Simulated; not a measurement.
# RuB₂: projected density of states

RuB₂ in the orthorhombic space group Pmmn; a = 2.865 Å, b = 4.645 Å and c = 4.045 Å. An r²SCAN calculation by the program (a plane-wave cutoff of 500 eV and 14 × 8 × 10 k-points); the density of states was taken on 20 × 12 × 14 k-points. Zero is the Fermi level.

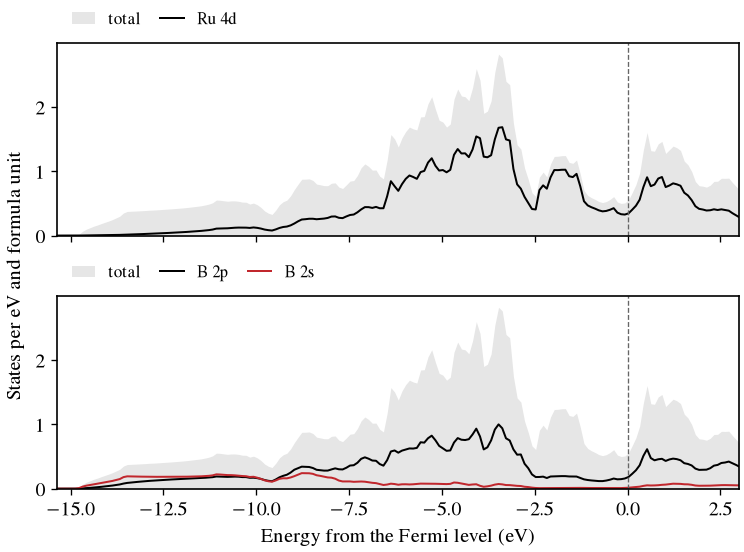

At the Fermi level the density of states is 0.54 states per eV and formula unit, mostly Ru 4d (62 %) with B 2p (33 %). From the Fermi level filled states run without a break down to −14.8 eV; the lowest 1 eV of this range is a mix of B 2s (48 %), Ru 5s (34 %) and B 2p (15 %). The highest peak of filled states in the plot, at about −3.5 eV, is mainly Ru 4d (60 %) with B 2p (35 %).

Cost of the run (SCF, bands and DOS, r2SCAN, B2Ru, 6 atoms, k-mesh 14×8×10, cutoff 500 eV, dense mesh 20×12×14): 19 s of wall time on 4 threads of Intel Xeon Platinum 8581C at 2.10GHz (Emerald Rapids), shared host.
